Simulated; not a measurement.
Zr$_{2}$Rh: single-point calculation

The run: single-point calculation of Zr$_{2}$Rh (I4/mcm, 6 atoms in the cell). Method and program: DFT PBEsol, scalar-relativistic, plane waves, PAW, no spin polarisation.

The structure derives from an entry of the Crystallography Open Database. It belongs to a series of runs on one base structure; here: the database's cell and atoms. Figures and captions count atoms from 1; the log counts them from 0 in places.

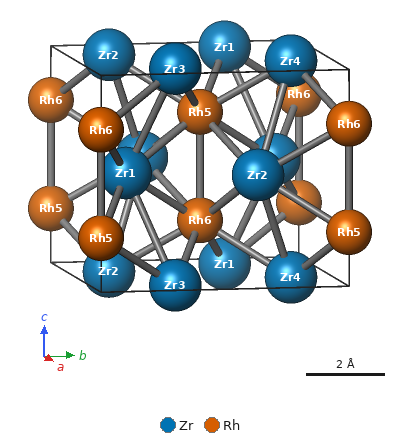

Figure 1. The input geometry (ball-and-stick view of the cell 2 times as large as that of the calculation, set on its symmetry axes, seen slightly off an axis; atoms are numbered from 1 in the order of the input). An atom can appear more than once, as a periodic image.

### Input file
```yaml
crystal:
  lattice:
    - [-3.248, 3.248, 2.8025]
    - [3.248, -3.248, 2.8025]
    - [3.248, 3.248, -2.8025]
  atoms:
    - { symbol: Zr, position: [0.6667, 0.1667, 0.8334] }
    - { symbol: Zr, position: [0.1667, 0.3333, 0.5] }
    - { symbol: Zr, position: [0.3333, 0.8333, 0.1666] }
    - { symbol: Zr, position: [0.8333, 0.6667, 0.5] }
    - { symbol: Rh, position: [0.25, 0.25, 0.0] }
    - { symbol: Rh, position: [0.75, 0.75, 0.0] }
basis:
  ecutwfc: 420
kpoints:
  mp_grid: { grid: [8, 8, 8] }
hamiltonian:
  xc: pbesol
scf:
  occupations: { method: gaussian, width: 0.1 }
output:
  forces: true
  stress: true
  eigenvalues: true
  populations: true
```

Hardware: 1 thread of Arm Neoverse V1, 112 GiB of memory available, shared host.

Launch command:
```bash
dft run input.yaml --threads 1 --pin off --max-ram 2560MiB --backend cpu --events-out ev --progress --plain --runs-dir out
```

### What the program printed
```
Engine: dft, aarch64-unknown-linux-gnu
Pseudopotentials: kind: paw
Pseudopotential: Zr, paw, valence charge 12, recommended cutoff 420 eV (normal), Zr.paw
Pseudopotential: Rh, paw, valence charge 17, recommended cutoff 420 eV (normal), Rh.paw
Functional definition: PBEsol
  exchange = pbesol_x
  correlation = pbesol_c
Crystal: 6 atoms, lattice volume = 118.260 Å³
Basis set: ecut = 420 eV, 2265 PW (Γ), exchange–correlation on 72×72×72 points (8 copies of the dense FFT grid, shifted against one another)
Bands: 50, of which v1, the nominal top of the filled ones, is band 41 counted from 1 (40 counted from 0)
Symmetry: 16 space group operations
Space group: I4/mcm (ITA 140), of the structure as read, at distance tolerance 4.9e-5 Å
k-points: 59 of 512
Non-local potential: Zr, projectors of the file, l = 0: 3, l = 1: 2, l = 2: 2, l = 3: 2
Non-local potential: Rh, projectors of the file, l = 0: 3, l = 1: 2, l = 2: 2, l = 3: 1
PAW form: soft (Blöchl's): semilocal exchange-correlation on the pseudo side does not see the compensation charge
PAW frozen core: Zr, regenerated for the run's functional, and the local potential with it (the file was generated under x = pbe(κ = 0.804, μ = 0.2195149727645171), c = pbe(β = 0.06672455060314922))
PAW frozen core: Rh, regenerated for the run's functional, and the local potential with it (the file was generated under x = pbe(κ = 0.804, μ = 0.2195149727645171), c = pbe(β = 0.06672455060314922))
PAW one-centre angular grid: Zr, 590 points (default); XC on 64 Gauss nodes
PAW one-centre angular grid: Rh, 590 points (default); XC on 64 Gauss nodes
Initial density: superposition of atomic densities (neutral atoms: chi_scale 0, normalization atom), corrected by the library's trained network
Initial wavefunctions: pseudopotential atomic-orbital guess
Functional: x = pbesol(κ = 0.804, μ = 0.12345679012345678), c = pbesol(β = 0.046)
SCF iter   1: F=—  HF=-29195.415317 eV  |F-HF|=—  |Δ(HF+E_count)|=         —  Δρ=7.15e-3  dr2=7.05e-2  ethr=1.77e-3  ⟨swp⟩=4.2  Hψ=9112  notcnv=0
preconditioner: auto → Kerker (q_TF=auto, 2.567 Å⁻¹)  [metal: Δε(μ)=0.001 eV  Ē_g=3.976 eV  σ=0.100 eV  W_gap=0.00  n_scr=34 (ndim 8)  ℏωp=19.9 eV  f_vac=0.000  D(μ)=8.55/eV (n_scr^D=86)]
SCF iter   2: F=—  HF=-29195.409270 eV  |F-HF|=—  |Δ(HF+E_count)|=   6.05e-3  Δρ=3.26e-3  dr2=1.34e-2  ethr=8.60e-5  ⟨swp⟩=1.0  Hψ=3422  notcnv=0
SCF iter   3: F=—  HF=-29195.407937 eV  |F-HF|=—  |Δ(HF+E_count)|=   1.33e-3  Δρ=7.35e-4  dr2=5.97e-4  ethr=1.63e-5  ⟨swp⟩=2.0  Hψ=3488  notcnv=0
SCF iter   4: F=—  HF=-29195.407868 eV  |F-HF|=—  |Δ(HF+E_count)|=   6.96e-5  Δρ=2.47e-4  dr2=1.01e-4  ethr=7.28e-7  ⟨swp⟩=2.0  Hψ=3846  notcnv=0
SCF iter   5: F=—  HF=-29195.407857 eV  |F-HF|=—  |Δ(HF+E_count)|=   1.07e-5  Δρ=4.03e-5  dr2=1.88e-6  ethr=1.23e-7  ⟨swp⟩=2.0  Hψ=3536  notcnv=0
SCF iter   6: F=—  HF=-29195.407849 eV  |F-HF|=—  |Δ(HF+E_count)|=   7.99e-6  Δρ=9.46e-6  dr2=1.23e-7  ethr=2.30e-9  ⟨swp⟩=2.0  Hψ=3842  notcnv=0
SCF iter   7: F=-29195.407849 eV  HF=-29195.407849 eV  |F-HF|=1.84e-9  |Δ(HF+E_count)|=   1.59e-8  Δρ=1.49e-6  dr2=2.94e-9  ethr=1.22e-10  ⟨swp⟩=7.2  Hψ=9178  notcnv=0
SCF 1 converged in 7 iterations: F = -29195.407849 eV  dr2 = 2.94e-9
  greatest PAW one-centre occupation: 1.000 electrons in one spin orbital (limit 2), on the Rh atom at site 5 (counted from 0), in its partial waves of l = 0
SCF converged after 7 iterations
Free energy (F): -29195.407849 eV
Harris-Foulkes:  -29195.407849 eV  (|F-HF|=1.84e-9)
Internal energy: -29195.364843 eV  (E = F + TS)
E sigma→0 (E₀):  -29195.386346 eV
Entropy (-TS):   -0.043006 eV (-7.168 meV/atom)
Fermi energy:    15.995775 eV
--- Per-component energies (eV) ---
  E_band       = -668.517567
  E_kinetic    = 2480.553170
  E_local      = -6986.920986  (includes V_loc(G=0)·N_el)
  E_nonlocal   = 1040.111725
  E_hartree    = 2493.845542
  E_xc         = -1084.266657
  E_vxc        = -1318.891428  (∫ρ·V_xc dr)
  E_paw        = -18648.591354  (= ΣΔE_a)
  E_vpaw       = -871.060106  (= ΣTr[D̂ρ^β])
  E_aug_tail   = 0.001775  (compensation charges beyond the density's cutoff)
  E_ewald      = -8491.313339
  E_core_change = 1.215281  (= ΣΔE_core)
  E_smearing   = -0.043006  (= −TS)
  E_closure    = -0.000000  (closes the sum)
  Σ components = -29195.407849   (vs F -29195.407849, Δ=0.00e0)
--- Forces (eV/Å), atoms counted from 1 ---
  atom   1  Zr    -0.04405228    -0.04405228     0.00000000
  atom   2  Zr     0.04405228    -0.04405228    -0.00000000
  atom   3  Zr     0.04405228     0.04405228     0.00000000
  atom   4  Zr    -0.04405228     0.04405228    -0.00000000
  atom   5  Rh    -0.00000000     0.00000000     0.00000000
  atom   6  Rh     0.00000000     0.00000000     0.00000000
  max |Σ_I F_I| component: 2.69e-17 eV/Å
--- Stress (GPa, compression-positive) ---
       -3.262525       0.000000       0.000000
        0.000000      -3.262525      -0.000000
        0.000000      -0.000000      -2.928894
  P = ⅓ Tr σ = -3.1513 GPa (-31.513 kbar)
--- Band table (eV; the first three rows and the last of 59) ---
  k-point 0: bands = ["-62.3955", "-62.3728", "-32.5822", "-32.5128", "-32.4602", "-32.4602", "-30.4583", "-30.3362", "-30.3362", "-30.3102", "-30.3102", "-30.1930", "-10.9042", "-10.7533", "-10.7533", "-10.7406", "-10.7034", "-10.7034", "-10.6152", "-10.5027", "-10.4698", "-10.3126", "-10.2983", "-10.2983", "9.7465", "11.4544", "11.8138", "11.8138", "12.2532", "12.6773", "13.1174", "13.1254", "13.2936", "14.1901", "14.1901", "14.9711", "15.2891", "15.2891", "15.4760", "16.3818", "16.4422", "16.4422", "16.4905", "16.4905", "17.1394", "17.4013", "17.4968", "17.6262", "17.7411", "18.5527"]
  k-point 1: bands = ["-62.3955", "-62.3728", "-32.5799", "-32.5141", "-32.4635", "-32.4609", "-30.4570", "-30.3366", "-30.3333", "-30.3103", "-30.3100", "-30.1930", "-10.8924", "-10.7858", "-10.7668", "-10.7561", "-10.7004", "-10.6482", "-10.6054", "-10.4857", "-10.4833", "-10.3252", "-10.3156", "-10.2997", "9.8969", "11.4303", "11.8317", "11.8873", "12.3188", "12.6258", "13.1032", "13.1083", "13.1389", "14.2118", "14.3145", "14.9022", "15.2167", "15.3960", "15.4743", "16.2471", "16.2638", "16.3243", "16.4066", "16.5111", "17.1822", "17.4259", "17.4955", "17.7817", "17.9192", "18.4827"]
  k-point 2: bands = ["-62.3955", "-62.3728", "-32.5744", "-32.5159", "-32.4727", "-32.4624", "-30.4540", "-30.3374", "-30.3261", "-30.3103", "-30.3096", "-30.1930", "-10.8573", "-10.8208", "-10.7945", "-10.7627", "-10.6881", "-10.5991", "-10.5833", "-10.5175", "-10.4474", "-10.3869", "-10.3252", "-10.3048", "10.3086", "11.4095", "11.8480", "12.0747", "12.4780", "12.5196", "12.8515", "13.0973", "13.1081", "14.2557", "14.5141", "14.5222", "15.0333", "15.2643", "15.6752", "16.0116", "16.0352", "16.1448", "16.3382", "16.5212", "17.1215", "17.4710", "17.5408", "18.2797", "18.3300", "18.3663"]
  k-point 58: bands = ["-62.3955", "-62.3728", "-32.5235", "-32.5235", "-32.5177", "-32.4905", "-30.4414", "-30.3179", "-30.3179", "-30.3090", "-30.3090", "-30.1928", "-10.9588", "-10.9042", "-10.7991", "-10.6671", "-10.6537", "-10.6537", "-10.5783", "-10.4477", "-10.3892", "-10.3892", "-10.3633", "-10.3633", "11.5473", "12.0261", "12.0709", "12.0709", "12.8720", "12.9124", "13.0401", "13.1726", "13.5531", "13.5531", "13.6641", "14.1261", "14.2930", "14.2930", "15.6875", "15.7791", "15.7952", "15.7952", "15.9653", "17.5857", "17.5857", "17.8913", "17.9443", "18.3532", "18.4773", "18.4773"]
--- Löwdin populations: 6 sites ---
  site symbol       q [e]
     0     Zr     11.8522
     1     Zr     11.8522
     2     Zr     11.8522
     3     Zr     11.8522
     4     Rh     17.0704
     5     Rh     17.0704
  spilling = 0.005493 (of n_electrons = 82.000000)
```

### File populations.tsv
```
# site	symbol	l	j	q
# orbitals = lowdin
# n_electrons = 82.000000
# spilling = 0.005493
0	Zr	0_4S	-	1.946316
0	Zr	0_5S	-	0.810610
0	Zr	1_4P	-	5.979255
0	Zr	2_4D	-	3.116016
1	Zr	0_4S	-	1.946316
1	Zr	0_5S	-	0.810610
1	Zr	1_4P	-	5.979255
1	Zr	2_4D	-	3.116016
2	Zr	0_4S	-	1.946316
2	Zr	0_5S	-	0.810610
2	Zr	1_4P	-	5.979255
2	Zr	2_4D	-	3.116016
3	Zr	0_4S	-	1.946316
3	Zr	0_5S	-	0.810610
3	Zr	1_4P	-	5.979255
3	Zr	2_4D	-	3.116016
4	Rh	0_4S	-	1.981681
4	Rh	0_5S	-	0.826166
4	Rh	1_4P	-	5.980660
4	Rh	2_4D	-	8.281865
5	Rh	0_4S	-	1.981681
5	Rh	0_5S	-	0.826166
5	Rh	1_4P	-	5.980660
5	Rh	2_4D	-	8.281865
```

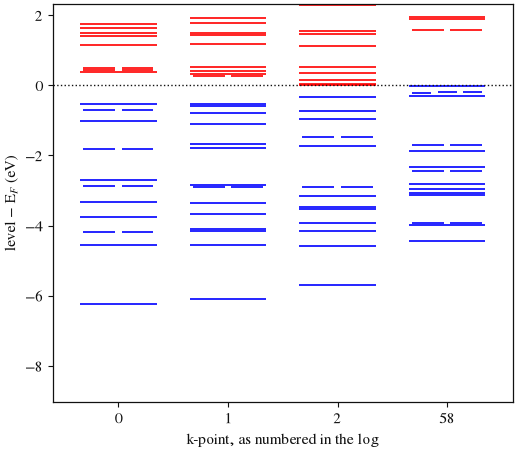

Figure 2. Kohn–Sham levels near the Fermi level (dotted) at the few k-points that the log prints; levels within 0.02 eV of each other stand side by side. The system is metallic on the full mesh.

### Summary

```csv
quantity,value
outcome,converged
space group (tolerance 0.01 Å),I4/mcm (140)
electrons treated,82
free energy,−29195.4078 eV
Fermi energy,15.996 eV
gap on the k-point mesh,none (metallic)
pressure,−3.15 GPa
largest force (length of the vector),0.062 eV/Å
wall time,24 s
peak memory,0.52 GiB
```
